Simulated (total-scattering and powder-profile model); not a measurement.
# Pair distribution function of EuO

EuO (space group Fm3̄m, No. 225), a = 5.144 Å. Total scattering of neutrons by this structure would give the G(r) below, computed and cut at Q = 40 Å⁻¹.

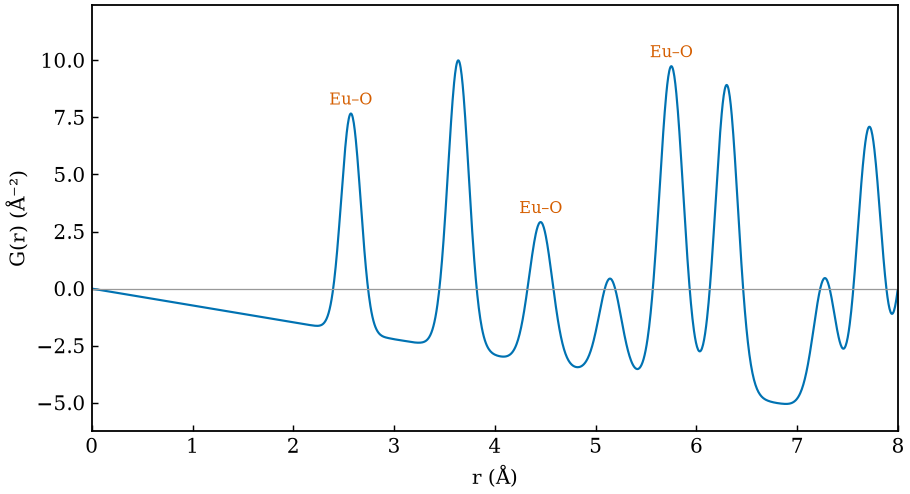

Eu–O pairs make the first peak, at 2.57 Å. In the structure Eu has six O neighbours at 2.57 Å. Next come Eu–Eu pairs at 3.64 Å and O–O pairs at 3.64 Å. Below the first distance there are no pairs, so G(r) falls along −4πρ₀r, here with ρ₀ = 0.059 atoms/Å³.

| pair | distance (Å) | neighbours per first atom |
| --- | --- | --- |
| Eu–O | 2.57 | 6 |
| Eu–Eu | 3.64 | 12 |
| O–O | 3.64 | 12 |
| Eu–O | 4.45 | 8 |
| Eu–Eu | 5.14 | 6 |
| O–O | 5.14 | 6 |
| Eu–O | 5.75 | 24 |
